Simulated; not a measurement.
Run report: Ta₃N₅, single-point calculation

- system: Ta₃N₅ (16 atoms in the cell)
- method: DFT, r2SCAN, plane waves, PAW, no spin polarisation

The structure derives from an entry of the Crystallography Open Database. The geometry comes from this level: r2SCAN.

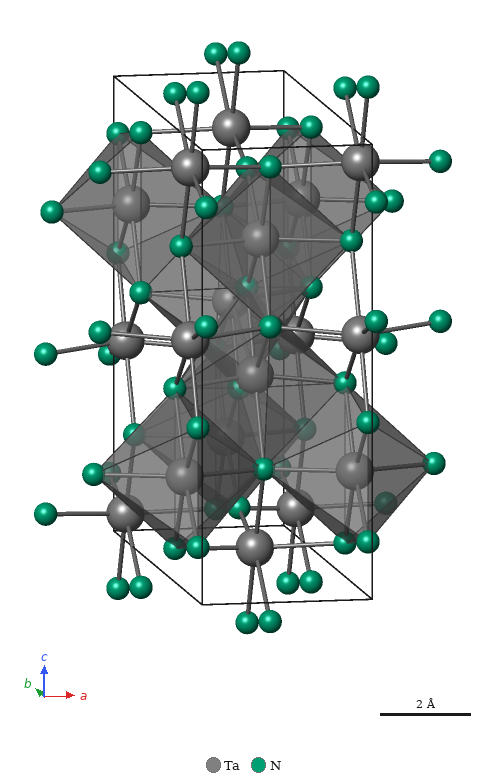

Fig. 1: The structure (polyhedral view of the cell 2 times as large as that of the calculation, set on its symmetry axes, seen slightly off an axis; polyhedra are completed across the faces of the cell).

Key numbers:

- outcome: converged
- space group (tolerance 0.01 Å): Cmcm (63)
- electrons treated: 128
- free energy: −63534.4120 eV
- Fermi energy: 11.673 eV
- gap on the k-point mesh: 1.61 eV
- pressure: 0.00 GPa
- largest force (length of the vector): 0.006 eV/Å
- hardware: 8 threads of AMD EPYC (Zen 5), 32 GiB of memory available, shared host
- wall time: 6.9 s (CPU time 52 s)
- peak memory: 2.2 GiB

Notes:

Spin–orbit coupling is left out, which matters for Ta.

The input:
```yaml
crystal:
  lattice:
    - [1.9361813757, -5.1301630488, 0.0]
    - [1.9361813757, 5.1301630488, 0.0]
    - [0.0, 0.0, 10.2972280424]
  atoms:
    - { symbol: Ta, position: [0.8032532823, 0.1967467177, 0.25] }
    - { symbol: Ta, position: [0.1967467177, 0.8032532823, 0.75] }
    - { symbol: Ta, position: [0.8666648794, 0.1333351206, 0.5599947407] }
    - { symbol: Ta, position: [0.1333351206, 0.8666648794, 0.0599947407] }
    - { symbol: Ta, position: [0.1333351206, 0.8666648794, 0.4400052593] }
    - { symbol: Ta, position: [0.8666648794, 0.1333351206, 0.9400052593] }
    - { symbol: "N", position: [0.2369586185, 0.7630413815, 0.25] }
    - { symbol: "N", position: [0.7630413815, 0.2369586185, 0.75] }
    - { symbol: "N", position: [0.9530138641, 0.0469861359, 0.1187350852] }
    - { symbol: "N", position: [0.0469861359, 0.9530138641, 0.6187350852] }
    - { symbol: "N", position: [0.0469861359, 0.9530138641, 0.8812649148] }
    - { symbol: "N", position: [0.9530138641, 0.0469861359, 0.3812649148] }
    - { symbol: "N", position: [0.6920968299, 0.3079031701, 0.0740770242] }
    - { symbol: "N", position: [0.3079031701, 0.6920968299, 0.5740770242] }
    - { symbol: "N", position: [0.3079031701, 0.6920968299, 0.9259229758] }
    - { symbol: "N", position: [0.6920968299, 0.3079031701, 0.4259229758] }
kpoints:
  mp_grid: { grid: [8, 8, 4] }
  band_path:
    path:
      - [0.0, 0.0, 0.0]
      - [-0.5, 0.5, 0.0]
      - [-0.2856098176, 0.7143901824, 0.0]
      - [0.2856098176, 0.2856098176, 0.0]
      - [0.0, 0.0, 0.5]
      - [0.2856098176, 0.2856098176, 0.5]
      - [-0.2856098176, 0.7143901824, 0.5]
      - [-0.5, 0.5, 0.5]
      - [0.0, 0.5, 0.0]
      - [0.140625, 0.140625, 0.0]
      - [-0.3, 0.3, 0.0]
    npoints: 1
hamiltonian:
  xc: r2scan
scf:
  occupations: { method: fixed }
  n_extra_bands: 8
output:
  forces: true
  stress: true
  eigenvalues: true
```

Run as:
```bash
dft run input.yaml --threads 8 --pin off --max-ram 20275MiB --backend cpu --events-out ev --progress --plain --runs-dir out
```

Log:
```
scf.n_extra_bands = 8 over 64 filled bands (N_el = 128.0): the run solves 72 bands
Engine: dft, x86_64-unknown-linux-gnu
Pseudopotentials: kind: paw
Pseudopotential: Ta, paw, valence charge 13, recommended cutoff 500 eV (meta_gga), Ta.paw
Pseudopotential: N, paw, valence charge 5, recommended cutoff 500 eV (meta_gga), N.paw
Functional definition: r2SCAN
  parameter k0 = 0.174
  parameter k1 = 0.065
  parameter a1 = 4.9479
  exchange = r2scan_x(k0 = k0, k1 = k1, a1 = a1)
  correlation = r2scan_c
Crystal: 16 atoms, lattice volume = 204.563 Å³
Basis set: ecut = 500 eV, 5125 PW (Γ), exchange–correlation on 160×160×320 points (64 copies of the dense FFT grid, shifted against one another)
Bands: 72, of which v1, the nominal top of the filled ones, is band 64 counted from 1 (63 counted from 0)
Symmetry: 8 space group operations
Space group: Cmcm (ITA 63), of the structure as read, at distance tolerance 5.9e-5 Å
k-points: 63 of 256
Non-local potential: Ta, projectors of the file, l = 0: 3, l = 1: 2, l = 2: 2, l = 3: 1
Non-local potential: N, projectors of the file, l = 0: 2, l = 1: 2, l = 2: 1
PAW form: soft (Blöchl's): semilocal exchange-correlation on the pseudo side does not see the compensation charge
PAW frozen core: Ta, regenerated for the run's functional (the file was generated under x = pbe(κ = 0.804, μ = 0.2195149727645171), c = pbe(β = 0.06672455060314922))
PAW frozen core: N, regenerated for the run's functional (the file was generated under x = pbe(κ = 0.804, μ = 0.2195149727645171), c = pbe(β = 0.06672455060314922))
PAW one-centre angular grid: Ta, 590 points (default); XC on 160 Gauss nodes
PAW one-centre angular grid: N, 302 points (default); XC on 160 Gauss nodes
Initial density: superposition of atomic densities (neutral atoms: chi_scale 0, normalization atom), corrected by the library's trained network
Initial wavefunctions: pseudopotential atomic-orbital guess
Functional: x = r2scan, c = r2scan; τ floored in thin density (d = 2e-4 eV/Å³)
SCF iter   1: F=—  HF=-63534.183198 eV  |F-HF|=—  |Δ(HF+E_count)|=         —  Δρ=1.27e-2  dr2=3.54e-1  dr2_τ=1.47e0  ethr=1.77e-3  ⟨swp⟩=5.1  Hψ=16860  notcnv=0  defer=321
preconditioner: auto → Resta (q_TF=auto, 2.523 Å⁻¹)  ε∞=7.2  [insulator: Δε(μ)=1.741 eV  Ē_g=9.317 eV  n_scr=56 (ndim 8)  ℏωp=23.2 eV  f_vac=0.061  ε∞_Penn≈7.2]
SCF iter   2: F=—  HF=-63534.406744 eV  |F-HF|=—  |Δ(HF+E_count)|=   2.24e-1  Δρ=6.75e-3  dr2=4.82e-2  dr2_τ=1.28e-2  ethr=2.76e-4  ⟨swp⟩=2.4  Hψ=8099  notcnv=0  defer=371
SCF iter   3: F=—  HF=-63534.410903 eV  |F-HF|=—  |Δ(HF+E_count)|=   4.16e-3  Δρ=2.49e-3  dr2=7.75e-3  dr2_τ=9.36e-4  ethr=3.77e-5  ⟨swp⟩=2.9  Hψ=7728  notcnv=0  defer=378
SCF iter   4: F=—  HF=-63534.411889 eV  |F-HF|=—  |Δ(HF+E_count)|=   9.85e-4  Δρ=4.87e-4  dr2=4.43e-4  dr2_τ=1.04e-4  ethr=6.06e-6  ⟨swp⟩=2.0  Hψ=6285  notcnv=0  defer=378
SCF iter   5: F=—  HF=-63534.411929 eV  |F-HF|=—  |Δ(HF+E_count)|=   4.01e-5  Δρ=1.77e-4  dr2=9.87e-5  dr2_τ=7.37e-6  ethr=3.46e-7  ⟨swp⟩=2.0  Hψ=6888  notcnv=0  defer=354
SCF iter   6: F=—  HF=-63534.412001 eV  |F-HF|=—  |Δ(HF+E_count)|=   7.24e-5  Δρ=5.78e-5  dr2=1.13e-5  dr2_τ=8.11e-7  ethr=7.71e-8  ⟨swp⟩=2.0  Hψ=6258  notcnv=0  defer=252
SCF iter   7: F=—  HF=-63534.412004 eV  |F-HF|=—  |Δ(HF+E_count)|=   2.83e-6  Δρ=1.58e-5  dr2=8.23e-7  dr2_τ=7.27e-8  ethr=8.85e-9  ⟨swp⟩=2.0  Hψ=6434  notcnv=0  defer=253
SCF iter   8: F=-63534.412004 eV  HF=-63534.412004 eV  |F-HF|=6.60e-9  |Δ(HF+E_count)|=   3.43e-7  Δρ=5.10e-6  dr2=9.27e-8  dr2_τ=1.51e-8  ethr=7.81e-11  ⟨swp⟩=14.8  Hψ=23606  notcnv=0
SCF 1 converged in 8 iterations: F = -63534.412004 eV  dr2 = 9.27e-8
  greatest PAW one-centre occupation: 0.998 electrons in one spin orbital (limit 2), on the Ta atom at site 5 (counted from 0), in its partial waves of l = 0
```

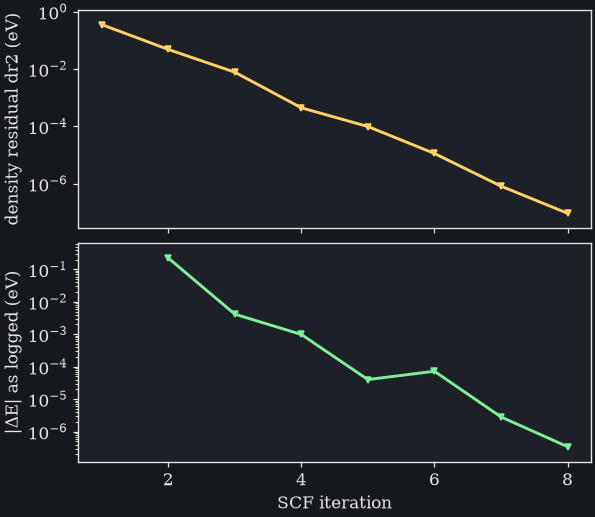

Fig. 2: Convergence of the self-consistent field: density residual dr2 and size of the energy change against the SCF iteration. The residual falls at every step.

```
NSCF: frozen V_eff on 11 k-points
SCF converged after 8 iterations
Free energy (F): -63534.412004 eV
Harris-Foulkes:  -63534.412004 eV  (|F-HF|=6.60e-9)
Internal energy: -63534.412004 eV  (E = F + TS)
E sigma→0 (E₀):  -63534.412004 eV
Fermi energy:    11.673484 eV
--- Per-component energies (eV) ---
  E_band       = -1115.751223
  E_kinetic    = 3505.203798
  E_local      = -7474.400127  (includes V_loc(G=0)·N_el)
  E_nonlocal   = 538.286695
  E_hartree    = 2647.452027
  E_xc         = -1824.037547
  E_vxc        = -2176.289915  (∫ρ·V_xc dr)
  E_paw        = -51825.849234  (= ΣΔE_a)
  E_vpaw       = -918.034509  (= ΣTr[D̂ρ^β])
  E_aug_tail   = 0.000640  (compensation charges beyond the density's cutoff)
  E_vtau       = 114.565868  (kinetic-family band-sum trace: ∫τ·v_τ [+ j·A + Jᵃ·Aᵃ] dr)
  E_ewald      = -9096.234930
  E_core_change = -4.833327  (= ΣΔE_core)
  E_smearing   = -0.000000  (= −TS)
  E_closure    = 0.000000  (closes the sum)
  Σ components = -63534.412004   (vs F -63534.412004, Δ=0.00e0)
--- Forces (eV/Å), atoms counted from 1 ---
  atom   1  Ta     0.00000000    -0.00206401     0.00000000
  atom   2  Ta     0.00000000     0.00206401     0.00000000
  atom   3  Ta    -0.00000000     0.00436449    -0.00384968
  atom   4  Ta     0.00000000    -0.00436449    -0.00384968
  atom   5  Ta     0.00000000    -0.00436449     0.00384968
  atom   6  Ta    -0.00000000     0.00436449     0.00384968
  atom   7  N      0.00000000     0.00218466     0.00000000
  atom   8  N      0.00000000    -0.00218466     0.00000000
  atom   9  N     -0.00000000     0.00104974     0.00552537
  atom  10  N      0.00000000    -0.00104974     0.00552537
  atom  11  N      0.00000000    -0.00104974    -0.00552537
  atom  12  N     -0.00000000     0.00104974    -0.00552537
  atom  13  N      0.00000000     0.00092652    -0.00072738
  atom  14  N     -0.00000000    -0.00092652    -0.00072738
  atom  15  N     -0.00000000    -0.00092652     0.00072738
  atom  16  N      0.00000000     0.00092652     0.00072738
  max |Σ_I F_I| component: 2.78e-17 eV/Å
--- Stress (GPa, compression-positive) ---
        0.004584       0.000000       0.000000
        0.000000       0.023961       0.000000
        0.000000       0.000000      -0.034345
  P = ⅓ Tr σ = -0.0019 GPa (-0.019 kbar)
--- Band table (eV; the first three rows and the last of 63) ---
  k-point 0: bands = ["-58.3006", "-58.2999", "-58.1087", "-58.1082", "-58.0836", "-58.0833", "-24.3340", "-24.3071", "-24.2802", "-24.1583", "-24.1580", "-24.1573", "-24.1477", "-24.1099", "-23.9891", "-23.9586", "-23.9480", "-23.9437", "-23.9384", "-23.9202", "-23.9110", "-23.8959", "-23.8255", "-23.8051", "-4.6691", "-3.8087", "-3.6212", "-2.9887", "-2.8664", "-2.7739", "-2.3245", "-2.2532", "-2.0396", "-2.0066", "5.8444", "6.1654", "6.4212", "6.6313", "6.7084", "6.9447", "6.9662", "7.0716", "7.1790", "7.2737", "7.3211", "7.3493", "7.7022", "7.7724", "8.2044", "8.3390", "8.6737", "8.6960", "9.0703", "9.3188", "9.8955", "9.9018", "10.2943", "10.4871", "10.6490", "10.7579", "10.8227", "11.1125", "11.3654", "11.6152", "13.5008", "13.7197", "14.1472", "14.4538", "14.8336", "14.9816", "15.1220", "15.4937"]
  k-point 1: bands = ["-58.3005", "-58.3000", "-58.1086", "-58.1083", "-58.0835", "-58.0833", "-24.3294", "-24.3108", "-24.2722", "-24.2037", "-24.1569", "-24.1494", "-24.1254", "-24.1092", "-23.9732", "-23.9561", "-23.9501", "-23.9427", "-23.9422", "-23.9179", "-23.9118", "-23.9032", "-23.8239", "-23.8101", "-4.5939", "-4.0738", "-3.4107", "-3.0781", "-2.7944", "-2.7472", "-2.3103", "-2.2075", "-2.1117", "-2.0221", "5.9490", "6.1579", "6.3383", "6.6509", "6.6595", "6.7323", "6.8574", "7.0161", "7.2083", "7.3753", "7.5103", "7.5789", "7.6373", "7.6609", "8.0891", "8.3277", "8.6313", "8.6925", "9.1605", "9.6709", "9.9065", "9.9994", "10.3468", "10.3504", "10.6345", "10.7255", "10.9477", "11.0442", "11.2897", "11.3120", "13.5423", "13.6947", "14.2628", "14.5057", "14.7695", "14.7984", "15.2187", "15.5213"]
  k-point 2: bands = ["-58.3003", "-58.3003", "-58.1085", "-58.1085", "-58.0834", "-58.0834", "-24.3196", "-24.3196", "-24.2461", "-24.2461", "-24.1532", "-24.1532", "-24.1116", "-24.1116", "-23.9551", "-23.9551", "-23.9497", "-23.9497", "-23.9260", "-23.9260", "-23.9143", "-23.9143", "-23.8187", "-23.8187", "-4.3815", "-4.3815", "-3.2199", "-3.2199", "-2.7324", "-2.7324", "-2.2337", "-2.2337", "-2.1061", "-2.1061", "6.1667", "6.1667", "6.2943", "6.2943", "6.7391", "6.7391", "6.8163", "6.8163", "7.4143", "7.4143", "7.5313", "7.5313", "7.7172", "7.7172", "8.1982", "8.1982", "8.5082", "8.5082", "9.7847", "9.7847", "9.8742", "9.8742", "10.4779", "10.4779", "10.6341", "10.6341", "10.9117", "10.9117", "11.1208", "11.1208", "13.6264", "13.6264", "14.5018", "14.5018", "14.6338", "14.6338", "15.4699", "15.4699"]
  k-point 62: bands = ["-58.3002", "-58.3002", "-58.1003", "-58.1003", "-58.0916", "-58.0916", "-24.3236", "-24.3236", "-24.1739", "-24.1739", "-24.1558", "-24.1558", "-24.1419", "-24.1419", "-24.0143", "-24.0143", "-23.9733", "-23.9733", "-23.8878", "-23.8878", "-23.8728", "-23.8728", "-23.8530", "-23.8530", "-3.9875", "-3.9875", "-3.3389", "-3.3389", "-2.8445", "-2.8445", "-2.5473", "-2.5473", "-2.0072", "-2.0072", "5.9500", "5.9500", "6.2528", "6.2528", "6.5779", "6.5779", "6.8040", "6.8040", "7.4852", "7.4852", "7.6875", "7.6875", "7.7630", "7.7630", "8.8680", "8.8680", "9.3997", "9.3997", "9.5205", "9.5205", "9.5446", "9.5446", "9.9436", "9.9436", "10.2683", "10.2683", "10.4213", "10.4213", "11.0671", "11.0671", "13.6109", "13.6109", "14.6679", "14.6679", "15.0160", "15.0160", "15.4825", "15.4825"]
```

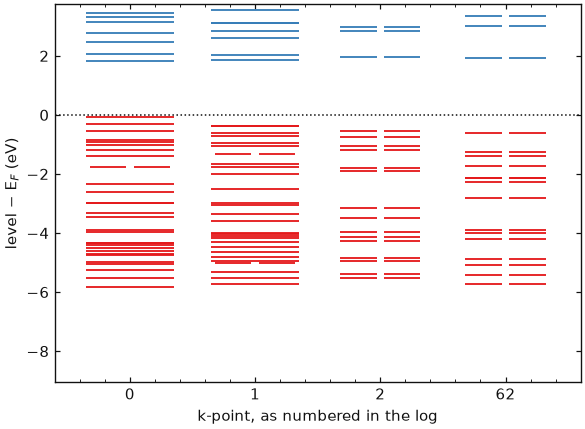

Fig. 3: Kohn–Sham levels near the Fermi level (dotted) at the few k-points that the log prints; levels within 0.02 eV of each other stand side by side. Among these points the highest filled and lowest empty levels are 1.89 eV apart; the gap on the full mesh, 1.61 eV, has an edge at a point that isn't printed.
